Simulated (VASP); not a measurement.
# LaSb under strain, part 3 of 3

Aim: follow the pressure of LaSb through compression, expansion and shear. All runs use LDA. Left out of this account: 1 further run (self-consistent run: a reference on another mesh). The start is a cell from a database of measured crystal structures.

VASP 6.6.1; LDA; plane waves and PAW (La, Sb).

Still holding for the runs below: Spin-orbit coupling is off here; with elements this heavy it splits and shifts levels by tenths of an eV or more.

So far, pressure (GPa): step 2 (bands, cell as listed) -2.26; step 3 (cell volume +4.0 %) -4.11; step 4 (cell volume +8.0 %) -5.59; step 5 (bands, sheared, principal strains -1.5, +0.1, +1.4 %) -2.27.

## Step 6: Bands, volume times 0.96

The cell is compressed evenly, with fractional positions held.

Contents of INCAR:

```
SYSTEM = LaSb
PREC = Accurate
ENCUT = 400
EDIFF = 1E-06
NELM = 100
ISMEAR = -1
SIGMA = 0.05
LREAL = .FALSE.
ALGO = Normal
GGA = CA
NBANDS = 20
LASPH = .TRUE.
LORBIT = 11
LWAVE = .FALSE.
LCHARG = .FALSE.
KPAR = 2
```

Contents of POSCAR:

```
LaSb
1.0
    0.0000000000      3.2011432725      3.2011432725
    3.2011432725      0.0000000000      3.2011432725
    3.2011432725      3.2011432725      0.0000000000
La Sb
1 1
Direct
    0.0000000000      0.0000000000      0.0000000000
    0.5000000000      0.5000000000      0.5000000000
```

Contents of KPOINTS:

```
Automatic mesh
0
Gamma
10 10 10
0 0 0
```

Contents of KPOINTS_OPT:

```
Line mode
16
Line-mode
Reciprocal
  0.00000000   0.00000000   0.00000000 GAMMA
  0.50000000   0.00000000   0.50000000 X

  0.50000000   0.00000000   0.50000000 X
  0.50000000   0.25000000   0.75000000 W

  0.50000000   0.25000000   0.75000000 W
  0.37500000   0.37500000   0.75000000 K

  0.37500000   0.37500000   0.75000000 K
  0.00000000   0.00000000   0.00000000 GAMMA

  0.00000000   0.00000000   0.00000000 GAMMA
  0.50000000   0.50000000   0.50000000 L

  0.50000000   0.50000000   0.50000000 L
  0.62500000   0.25000000   0.62500000 U

  0.62500000   0.25000000   0.62500000 U
  0.50000000   0.25000000   0.75000000 W

  0.50000000   0.25000000   0.75000000 W
  0.50000000   0.50000000   0.50000000 L

  0.50000000   0.50000000   0.50000000 L
  0.37500000   0.37500000   0.75000000 K

  0.62500000   0.25000000   0.62500000 U
  0.50000000   0.00000000   0.50000000 X
```

PAW data sets: La and Sb (LDA family, release 64).

Run with:

```
mpirun -np 2 vasp_std
```

The log of the run:

```text
[... set-up lines as in an earlier step ...]
 entering main loop
       N       E                     dE             d eps       ncg     rms          rms(c)
DAV:   1     0.111170802265E+03    0.11117E+03   -0.44430E+03  1948   0.757E+02
DAV:   2     0.135903294904E+01   -0.10981E+03   -0.94362E+02  2096   0.154E+02
DAV:   3    -0.119911715971E+02   -0.13350E+02   -0.12824E+02  2268   0.679E+01
DAV:   4    -0.130150838600E+02   -0.10239E+01   -0.10174E+01  3184   0.166E+01
DAV:   5    -0.130248839660E+02   -0.98001E-02   -0.97944E-02  2524   0.162E+00    0.374E+00
DAV:   6    -0.129341496223E+02    0.90734E-01   -0.82944E-02  2468   0.108E+00    0.229E+00
DAV:   7    -0.129126803164E+02    0.21469E-01   -0.49970E-02  2568   0.106E+00    0.669E-01
DAV:   8    -0.129115907061E+02    0.10896E-02   -0.51154E-03  2940   0.377E-01    0.103E-01
DAV:   9    -0.129115136640E+02    0.77042E-04   -0.39653E-04  3140   0.201E-01    0.293E-02
DAV:  10    -0.129115120792E+02    0.15848E-05   -0.35109E-05  2720   0.271E-02    0.174E-02
DAV:  11    -0.129115144156E+02   -0.23364E-05   -0.66668E-06  3200   0.152E-02    0.229E-03
DAV:  12    -0.129115143281E+02    0.87476E-07   -0.24213E-07  1400   0.588E-03
   1 F= -.12911514E+02 E0= -.12910471E+02  d E =-.208606E-02
 Start KPOINTS_OPT (optional k-point list driver)
k-point batch [1-47\160]
       N       E                     dE             ncg
DAV:   1     0.234408847351E+04   -0.15713E+05     1904
DAV:   2    -0.279027553815E+04   -0.51344E+04     2244
DAV:   3    -0.339955638110E+04   -0.60928E+03     2292
DAV:   4    -0.344419532025E+04   -0.44639E+02     3136
DAV:   5    -0.344498436906E+04   -0.78905E+00     2620
DAV:   6    -0.344501589433E+04   -0.31525E-01     3168
DAV:   7    -0.344501634078E+04   -0.44645E-03     2556
DAV:   8    -0.344501637710E+04   -0.36320E-04     2652
DAV:   9    -0.344501637748E+04   -0.38496E-06     1416
[...]
k-point batch [142-160\160]
       N       E                     dE             ncg
DAV:   1     0.125904522873E+05   -0.74697E+04      772
DAV:   2     0.105998730739E+05   -0.19906E+04      892
DAV:   3     0.103541504823E+05   -0.24572E+03      912
DAV:   4     0.103381568913E+05   -0.15994E+02     1272
DAV:   5     0.103378153069E+05   -0.34158E+00     1052
DAV:   6     0.103378040464E+05   -0.11260E-01     1308
DAV:   7     0.103378038716E+05   -0.17477E-03     1000
DAV:   8     0.103378038580E+05   -0.13640E-04     1016
DAV:   9     0.103378038575E+05   -0.44522E-06      604
```

It took 34 s on 2 MPI ranks of Intel Xeon 6975P-C (Granite Rapids), shared host; peak memory 0.41 GiB.

Parts of OUTCAR (step 6):

```text
   ENCUT  =  400.0 eV  29.40 Ry    5.42 a.u.   7.38  7.38  7.38*2*pi/ulx,y,z

   NELECT =      16.0000    total number of electrons

 E-fermi :   6.9098

 k-point     1 :       0.0000    0.0000    0.0000
  band No.  band energies     occupation
      1     -25.3357      2.00000
      2      -9.0028      2.00000
      3      -9.0028      2.00000
      4      -9.0028      2.00000
      5      -2.1407      2.00000
      6       7.1379      0.02067
      7       7.1379      0.02067
      8       7.1379      0.02067
      9       8.1705      0.00000
     10       8.1705      0.00000
    ...

  Total        0.0089072      0.0089072      0.0089072     -0.0000000      0.0000000      0.0000000
  in kB        0.2175239      0.2175239      0.2175239     -0.0000000      0.0000000      0.0000000
  external PRESSURE =       0.2175239 kB  Pullay stress =       0.0000000 kB

 POSITION                                       TOTAL-FORCE (eV/Angst)
 -----------------------------------------------------------------------------------
      0.00000      0.00000      0.00000         0.000000      0.000000     -0.000000
      3.20114      3.20114      3.20114        -0.000000     -0.000000      0.000000
 -----------------------------------------------------------------------------------
    total drift:                               -0.000000      0.000000      0.000000

  FREE ENERGIE OF THE ION-ELECTRON SYSTEM (eV)
  ---------------------------------------------------
  free  energy   TOTEN  =       -12.9115143281 eV

  energy  without entropy=      -12.9094282660  energy(sigma->0) =      -12.91047130

[... 4 parts as in an earlier step ...]

[... 12 further parts left out ...]
```

This step gave:

```yaml
irreducible_k_points: 47
symmetry_operations: 48
free_energy_toten: -12.91 eV
energy_at_zero_smearing: -12.91 eV
fermi_energy: 6.910 eV
pressure: 0.02175 GPa
```

Electronic bands along the path, in eV, zero at the Fermi level; # counts the bands kept:

| point | #1 | #2 | #3 | #4 | #5 | #6 | #7 | #8 |
| --- | --- | --- | --- | --- | --- | --- | --- | --- |
| Γ | -9.05 | 0.23 | 0.23 | 0.23 | 1.26 | 1.26 | 1.26 | 1.94 |
| X | -8.47 | -1.43 | -0.34 | -0.22 | -0.22 | 2.12 | 2.16 | 2.21 |
| W | -8.13 | -1.79 | -1.36 | -1.36 | 1.71 | 1.71 | 2.17 | 2.17 |
| K | -8.16 | -1.87 | -1.44 | -1.00 | 1.00 | 2.08 | 2.09 | 2.19 |
| Γ | -9.05 | 0.23 | 0.23 | 0.23 | 1.26 | 1.26 | 1.26 | 1.94 |
| L | -7.59 | -3.32 | -1.69 | -1.69 | 1.82 | 2.06 | 2.06 | 2.26 |
| U | -8.16 | -1.87 | -1.44 | -1.00 | 1.00 | 2.08 | 2.09 | 2.19 |
| W | -8.13 | -1.79 | -1.36 | -1.36 | 1.71 | 1.71 | 2.17 | 2.17 |
| L | -7.59 | -3.32 | -1.69 | -1.69 | 1.82 | 2.06 | 2.06 | 2.26 |
| K | -8.16 | -1.87 | -1.44 | -1.00 | 1.00 | 2.08 | 2.09 | 2.19 |
| jump to U | -8.16 | -1.87 | -1.44 | -1.00 | 1.00 | 2.08 | 2.09 | 2.19 |
| X | -8.47 | -1.43 | -0.34 | -0.22 | -0.22 | 2.12 | 2.16 | 2.21 |

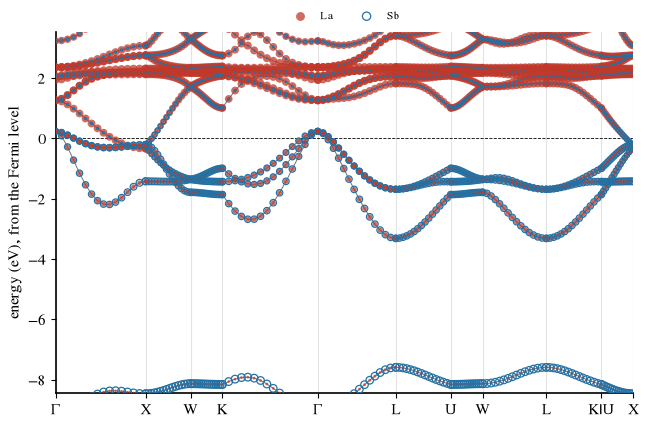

Electronic bands along the path; dots are coloured as in the legend, and their area grows with the weight.

 The pressure is 0.02 GPa.

For the pressure, step 2 gave -2.26 GPa; this run, with cell volume -4.0 %, gives 0.0218 GPa.

## Step 7: Bands, volume times 0.92

The cell is scaled evenly once more. A prediction first. A parabola through the 4 pressures of evenly scaled cells so far, P = -2.26 -51.5 t +106 t² GPa with t = ln(V/V₁) and V₁ the volume at scale 1, gives 2.77 GPa at t = -0.0834.

INCAR is that of step 6.

Contents of POSCAR:

```
LaSb
1.0
    0.0000000000      3.1560507411      3.1560507411
    3.1560507411      0.0000000000      3.1560507411
    3.1560507411      3.1560507411      0.0000000000
La Sb
1 1
Direct
    0.0000000000      0.0000000000      0.0000000000
    0.5000000000      0.5000000000      0.5000000000
```

KPOINTS is that of step 6.

KPOINTS_OPT is that of step 6.

Run with:

```
mpirun -np 2 vasp_std
```

The log of the run:

```text
[... set-up lines as in an earlier step ...]
 entering main loop
       N       E                     dE             d eps       ncg     rms          rms(c)
DAV:   1     0.108750935749E+03    0.10875E+03   -0.44930E+03  1964   0.772E+02
DAV:   2     0.647295386625E+00   -0.10810E+03   -0.92157E+02  2068   0.156E+02
DAV:   3    -0.120116193937E+02   -0.12659E+02   -0.12108E+02  2280   0.671E+01
DAV:   4    -0.129871407295E+02   -0.97552E+00   -0.96921E+00  3152   0.165E+01
DAV:   5    -0.129970521032E+02   -0.99114E-02   -0.99057E-02  2580   0.152E+00    0.391E+00
DAV:   6    -0.129119957736E+02    0.85056E-01   -0.65221E-02  2472   0.984E-01    0.240E+00
DAV:   7    -0.128889185853E+02    0.23077E-01   -0.46347E-02  2604   0.105E+00    0.600E-01
DAV:   8    -0.128877216834E+02    0.11969E-02   -0.48333E-03  2660   0.325E-01    0.106E-01
DAV:   9    -0.128876909121E+02    0.30771E-04   -0.37590E-04  3236   0.173E-01    0.250E-02
DAV:  10    -0.128876916707E+02   -0.75860E-06   -0.22593E-05  2832   0.245E-02    0.140E-02
DAV:  11    -0.128876932720E+02   -0.16013E-05   -0.36824E-06  3012   0.126E-02    0.170E-03
DAV:  12    -0.128876932267E+02    0.45306E-07   -0.12496E-07  1232   0.356E-03
   1 F= -.12887693E+02 E0= -.12886530E+02  d E =-.232693E-02
 Start KPOINTS_OPT (optional k-point list driver)
k-point batch [1-47\160]
       N       E                     dE             ncg
DAV:   1     0.254907426473E+04   -0.15867E+05     1956
DAV:   2    -0.246105342210E+04   -0.50101E+04     2152
DAV:   3    -0.304465034153E+04   -0.58360E+03     2260
DAV:   4    -0.308955863738E+04   -0.44908E+02     3152
DAV:   5    -0.309006769552E+04   -0.50906E+00     2540
DAV:   6    -0.309010642778E+04   -0.38732E-01     3212
DAV:   7    -0.309010690077E+04   -0.47299E-03     2540
DAV:   8    -0.309010693743E+04   -0.36666E-04     2620
DAV:   9    -0.309010693910E+04   -0.16734E-05     1436
DAV:  10    -0.309010693916E+04   -0.57315E-07     1216
[...]
k-point batch [142-160\160]
       N       E                     dE             ncg
DAV:   1     0.128263211592E+05   -0.81272E+04      816
DAV:   2     0.108918463509E+05   -0.19345E+04      892
DAV:   3     0.106767023628E+05   -0.21514E+03      916
DAV:   4     0.106609268841E+05   -0.15775E+02     1320
DAV:   5     0.106607621211E+05   -0.16476E+00      992
DAV:   6     0.106607487556E+05   -0.13365E-01     1328
DAV:   7     0.106607486074E+05   -0.14828E-03      984
DAV:   8     0.106607485960E+05   -0.11320E-04     1040
DAV:   9     0.106607485959E+05   -0.12533E-06      568
```

Wall time 32 s (2 MPI ranks); peak memory 0.39 GiB.

From OUTCAR (step 7):

```text
   ENCUT  =  400.0 eV  29.40 Ry    5.42 a.u.   7.28  7.28  7.28*2*pi/ulx,y,z

   NELECT =      16.0000    total number of electrons

 E-fermi :   7.3301

 k-point     1 :       0.0000    0.0000    0.0000
  band No.  band energies     occupation
      1     -24.7708      2.00000
      2      -8.4493      2.00000
      3      -8.4493      2.00000
      4      -8.4493      2.00000
      5      -1.8211      2.00000
      6       7.5964      0.00967
      7       7.5964      0.00967
      8       7.5964      0.00967
      9       8.5936      0.00000
     10       8.5936      0.00000
    ...

  Total        1.1131742      1.1131742      1.1131742      0.0000000      0.0000000      0.0000000
  in kB       28.3668938     28.3668938     28.3668938      0.0000000      0.0000000      0.0000000
  external PRESSURE =      28.3668938 kB  Pullay stress =       0.0000000 kB

 POSITION                                       TOTAL-FORCE (eV/Angst)
 -----------------------------------------------------------------------------------
      0.00000      0.00000      0.00000         0.000000     -0.000000     -0.000000
      3.15605      3.15605      3.15605        -0.000000      0.000000      0.000000
 -----------------------------------------------------------------------------------
    total drift:                               -0.000000      0.000000      0.000000

  FREE ENERGIE OF THE ION-ELECTRON SYSTEM (eV)
  ---------------------------------------------------
  free  energy   TOTEN  =       -12.8876932267 eV

  energy  without entropy=      -12.8853662918  energy(sigma->0) =      -12.88652976

[... 4 parts as in an earlier step ...]

[... 12 further parts left out ...]
```

Numbers from this step:

| Property | Result |
| --- | --- |
| free energy (TOTEN) | -12.89 eV |
| energy at zero smearing | -12.89 eV |
| Fermi energy | 7.330 eV |
| pressure | 2.837 GPa |

Electronic bands along the path, in eV, zero at the Fermi level; # counts the bands kept:

| point | #1 | #2 | #3 | #4 | #5 | #6 | #7 | #8 |
| --- | --- | --- | --- | --- | --- | --- | --- | --- |
| Γ | -9.15 | 0.27 | 0.27 | 0.27 | 1.26 | 1.26 | 1.26 | 2.06 |
| X | -8.56 | -1.37 | -0.42 | -0.16 | -0.16 | 2.27 | 2.31 | 2.37 |
| W | -8.17 | -1.84 | -1.35 | -1.35 | 1.80 | 1.80 | 2.33 | 2.33 |
| K | -8.20 | -1.90 | -1.41 | -1.00 | 1.02 | 2.22 | 2.24 | 2.35 |
| Γ | -9.15 | 0.27 | 0.27 | 0.27 | 1.26 | 1.26 | 1.26 | 2.06 |
| L | -7.53 | -3.42 | -1.76 | -1.76 | 1.92 | 2.20 | 2.20 | 2.43 |
| U | -8.20 | -1.90 | -1.41 | -1.00 | 1.02 | 2.22 | 2.24 | 2.35 |
| W | -8.17 | -1.84 | -1.35 | -1.35 | 1.80 | 1.80 | 2.33 | 2.33 |
| L | -7.53 | -3.42 | -1.76 | -1.76 | 1.92 | 2.20 | 2.20 | 2.43 |
| K | -8.20 | -1.90 | -1.41 | -1.00 | 1.02 | 2.22 | 2.24 | 2.35 |
| jump to U | -8.20 | -1.90 | -1.41 | -1.00 | 1.02 | 2.22 | 2.24 | 2.35 |
| X | -8.56 | -1.37 | -0.42 | -0.16 | -0.16 | 2.27 | 2.31 | 2.37 |

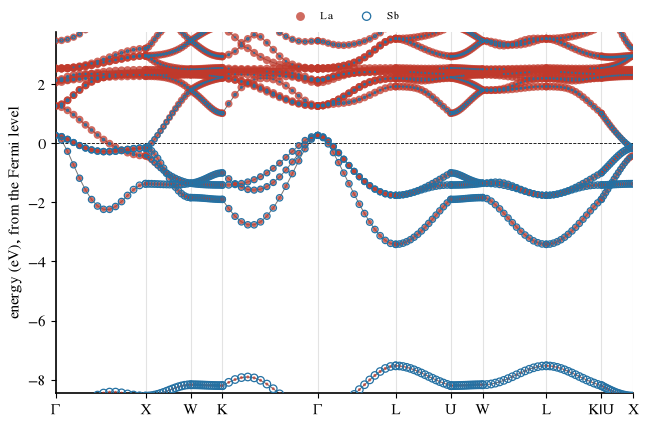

Electronic bands along the path; dots are coloured as in the legend, and their area grows with the weight.

 The pressure is 2.84 GPa. The parabola predicted 2.77 GPa, -0.07 GPa off.

## Step 8: Bands, atoms displaced by up to 0.06 Å

The atoms are moved off their sites at random, as a crude picture of disorder.

INCAR is that of step 7.

Contents of POSCAR:

```
LaSb
1.0
    0.0000000000      3.2450000000      3.2450000000
    3.2450000000      0.0000000000      3.2450000000
    3.2450000000      3.2450000000      0.0000000000
La Sb
1 1
Direct
   -0.0065360000     -0.0081520000      0.0162880000
    0.4939630000      0.4980670000      0.5022080000
```

KPOINTS is that of step 7.

KPOINTS_OPT is that of step 7.

Run with:

```
mpirun -np 2 vasp_std
```

The log of the run:

```text
[... set-up lines as in an earlier step ...]
 entering main loop
       N       E                     dE             d eps       ncg     rms          rms(c)
DAV:   1     0.114146343739E+03    0.11415E+03   -0.44355E+03 20592   0.762E+02
DAV:   2     0.126880817716E+01   -0.11288E+03   -0.96807E+02 23212   0.154E+02
DAV:   3    -0.120113937847E+02   -0.13280E+02   -0.12783E+02 24008   0.680E+01
DAV:   4    -0.129954056346E+02   -0.98401E+00   -0.97743E+00 34136   0.163E+01
DAV:   5    -0.130076158270E+02   -0.12210E-01   -0.12201E-01 26920   0.167E+00    0.360E+00
DAV:   6    -0.129081261835E+02    0.99490E-01   -0.10438E-01 26512   0.121E+00    0.219E+00
DAV:   7    -0.128878974404E+02    0.20229E-01   -0.52593E-02 27852   0.102E+00    0.736E-01
DAV:   8    -0.128868781402E+02    0.10193E-02   -0.52314E-03 32308   0.446E-01    0.101E-01
DAV:   9    -0.128867498019E+02    0.12834E-03   -0.49314E-04 31712   0.239E-01    0.331E-02
DAV:  10    -0.128867453629E+02    0.44391E-05   -0.58275E-05 27624   0.343E-02    0.199E-02
DAV:  11    -0.128867483421E+02   -0.29792E-05   -0.10322E-05 35148   0.200E-02    0.269E-03
DAV:  12    -0.128867481608E+02    0.18136E-06   -0.66207E-07 20556   0.963E-03
   1 F= -.12886748E+02 E0= -.12885794E+02  d E =-.190745E-02
 Start KPOINTS_OPT (optional k-point list driver)
k-point batch [1-160\160]
       N       E                     dE             ncg
DAV:   1     0.159740995746E+05   -0.52547E+05     6556
DAV:   2    -0.186752871196E+04   -0.17842E+05     7424
DAV:   3    -0.392597767783E+04   -0.20584E+04     7720
DAV:   4    -0.408017483125E+04   -0.15420E+03    11044
DAV:   5    -0.408197959787E+04   -0.18048E+01     8584
DAV:   6    -0.408210402935E+04   -0.12443E+00    11252
DAV:   7    -0.408210545790E+04   -0.14285E-02     8516
DAV:   8    -0.408210558136E+04   -0.12346E-03     9696
DAV:   9    -0.408210558263E+04   -0.12697E-05     5104
DAV:  10    -0.408210558284E+04   -0.20555E-06     4652
```

It took 2 min on 2 MPI ranks; peak memory 1.6 GiB; 3.9 min of CPU time.

OUTCAR, selected parts (step 8):

```text
   NELECT =      16.0000    total number of electrons

 E-fermi :   6.5223

 k-point     1 :       0.0000    0.0000    0.0000
  band No.  band energies     occupation
      1     -25.8637      2.00000
      2      -9.5207      2.00000
      3      -9.5200      2.00000
      4      -9.5199      2.00000
      5      -2.4327      2.00000
      6       6.6985      0.05736
      7       6.7025      0.05298
      8       6.7044      0.05105
      9       7.7773      0.00000
     10       7.7829      0.00000
    ...

  Total       -0.9547778     -0.9216212     -0.9592439     -0.0107390      0.0090964      0.0052377
  in kB      -22.3840562    -21.6067248    -22.4887617     -0.2517674      0.2132589      0.1227934
  external PRESSURE =     -22.1598476 kB  Pullay stress =       0.0000000 kB

 POSITION                                       TOTAL-FORCE (eV/Angst)
 -----------------------------------------------------------------------------------
      3.27140      3.27665      6.44234        -0.085742     -0.149045      0.073241
      3.24589      3.23257      3.21914         0.085742      0.149045     -0.073241
 -----------------------------------------------------------------------------------
    total drift:                                0.000018     -0.000067      0.000098

  FREE ENERGIE OF THE ION-ELECTRON SYSTEM (eV)
  ---------------------------------------------------
  free  energy   TOTEN  =       -12.8867481608 eV

  energy  without entropy=      -12.8848407094  energy(sigma->0) =      -12.88579444

[... 5 parts as in an earlier step ...]

[... 12 further parts left out ...]
```

Numbers from this step:

* irreducible k-points: 504
* symmetry operations: 1
* Fermi energy: 6.522 eV
* pressure: -2.216 GPa

Electronic bands along the path, in eV, zero at the Fermi level; # counts the bands kept:

| point | #1 | #2 | #3 | #4 | #5 | #6 | #7 | #8 |
| --- | --- | --- | --- | --- | --- | --- | --- | --- |
| Γ | -8.95 | 0.18 | 0.18 | 0.18 | 1.25 | 1.26 | 1.27 | 1.82 |
| X | -8.39 | -1.46 | -0.36 | -0.27 | -0.18 | 1.98 | 2.01 | 2.06 |
| W | -8.10 | -1.75 | -1.37 | -1.36 | 1.63 | 1.63 | 2.03 | 2.03 |
| K | -8.12 | -1.84 | -1.46 | -0.99 | 0.99 | 1.94 | 1.96 | 2.04 |
| Γ | -8.95 | 0.18 | 0.18 | 0.18 | 1.25 | 1.26 | 1.27 | 1.82 |
| L | -7.64 | -3.22 | -1.63 | -1.62 | 1.72 | 1.92 | 1.92 | 2.10 |
| U | -8.12 | -1.83 | -1.45 | -0.98 | 0.99 | 1.94 | 1.95 | 2.04 |
| W | -8.10 | -1.75 | -1.37 | -1.36 | 1.63 | 1.63 | 2.03 | 2.03 |
| L | -7.64 | -3.22 | -1.63 | -1.62 | 1.72 | 1.92 | 1.92 | 2.10 |
| K | -8.12 | -1.84 | -1.46 | -0.99 | 0.99 | 1.94 | 1.96 | 2.04 |
| jump to U | -8.12 | -1.83 | -1.45 | -0.98 | 0.99 | 1.94 | 1.95 | 2.04 |
| X | -8.39 | -1.46 | -0.36 | -0.27 | -0.18 | 1.98 | 2.01 | 2.06 |

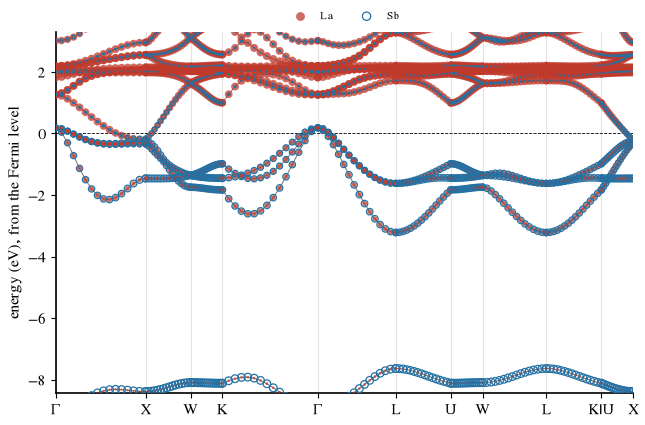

Electronic bands along the path; dots are coloured as in the legend, and their area grows with the weight.

Force by atom:

| atom | x (eV/Å) | y (eV/Å) | z (eV/Å) | size |
| --- | --- | --- | --- | --- |
| La1 | -0.086 | -0.149 | 0.073 | 0.187 |
| Sb2 | 0.086 | 0.149 | -0.073 | 0.187 |

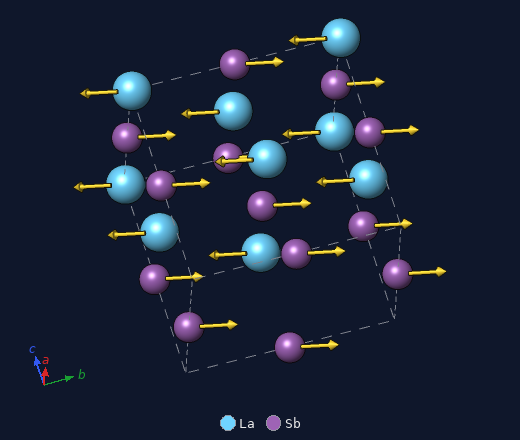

Force as arrows, the longest 0.187 eV/Å. Some periodic images of atoms are drawn too.

 The pressure is -2.22 GPa, and the symmetry operations fall from 48 to 1.

## Step 9: Side by side

```
                                         cell      mesh  pressure (GPa)  gap (eV)
                               cell as listed  10×10×10           -2.26      none
                            volume times 1.04  10×10×10           -4.11      none
                            volume times 1.08  10×10×10           -5.59      none
sheared, principal strains -1.5, +0.1, +1.4 %  10×10×10           -2.27      none
                            volume times 0.96  10×10×10            0.02      none
                            volume times 0.92  10×10×10            2.84      none
              atoms displaced by up to 0.06 Å  10×10×10           -2.22      none
```

## Step 10: Summary of results

```yaml
pressure_cell_as_listed: -2.26 GPa
pressure_volume_times_1p04: -4.11 GPa
pressure_volume_times_1p08: -5.59 GPa
pressure_sheared_principal_strains_minus_1p5_plus_0p1_plus_1p4: -2.27 GPa
pressure_volume_times_0p96: 0.0218 GPa
pressure_volume_times_0p92: 2.84 GPa
pressure_atoms_displaced_by_up_to_0p06_a: -2.22 GPa
bulk_modulus_at_the_listed_volume_shape_and_positions_held: 51.8 GPa
```

What this shows: The slope of pressure against ln V at the listed volume gives a bulk modulus of 51.8 GPa at fixed shape and positions (not that of equilibrium, since the cell bears -2.3 GPa there). Spin-orbit coupling is left out, and with elements this heavy it would split and shift bands near the Fermi level.

[Lines on the potential files, build, host, timing and source positions are cut from VASP's logs without a mark.]

[Logs are printed without paths, hosts, clocks, repeated set-up lines and the standing remarks that a program may print on its own settings, such as how far it seeks lower states.]

[Hosts, paths, dates, database ids (printed as entryN), source tags and the programs' standing remarks are cut or masked in the printed files.]

[A measured line is paired with the nearest computed mode of its activity, which favours agreement.]

[In band tables of VASP the shares of atoms and orbitals are scaled to a sum of 1 inside the atoms' spheres.]
